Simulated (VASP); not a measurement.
# The crystal structure of YIr₂Si₂

YIr₂Si₂ (space group I4/mmm, No. 139), a = 4.034 Å and c = 9.892 Å. Cell and atoms were relaxed with AM05 in VASP.

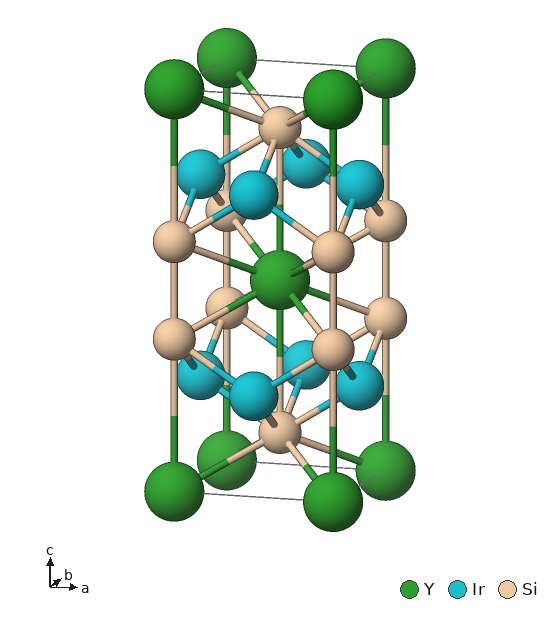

An atom on a face belongs half to this cell, one on an edge a quarter and one at a corner an eighth, since the neighbouring cells share it. That gives:

```
element        place  drawn  share of each  atoms
      Y  at a corner      8            1/8      1
      Y       inside      1              1      1
     Ir    on a face      8            1/2      4
     Si   on an edge      8            1/4      2
     Si       inside      2              1      2
```

So the cell holds 2 Y, 4 Ir and 4 Si, which is two formula units of YIr₂Si₂.

Its volume is 160.98 Å³ and the atoms in it weigh 1059.02 u, so the density is 1059.02 × 1.6605 / 160.98 = 10.92 g/cm³.

Measured cost: 2.1 min on 8 MPI ranks of Intel Xeon 6975P-C (Granite Rapids), shared host (VASP, cell relaxation, AM05, YSi2Ir2, 5 atoms, k-mesh 10×10×10, cutoff 450 eV).
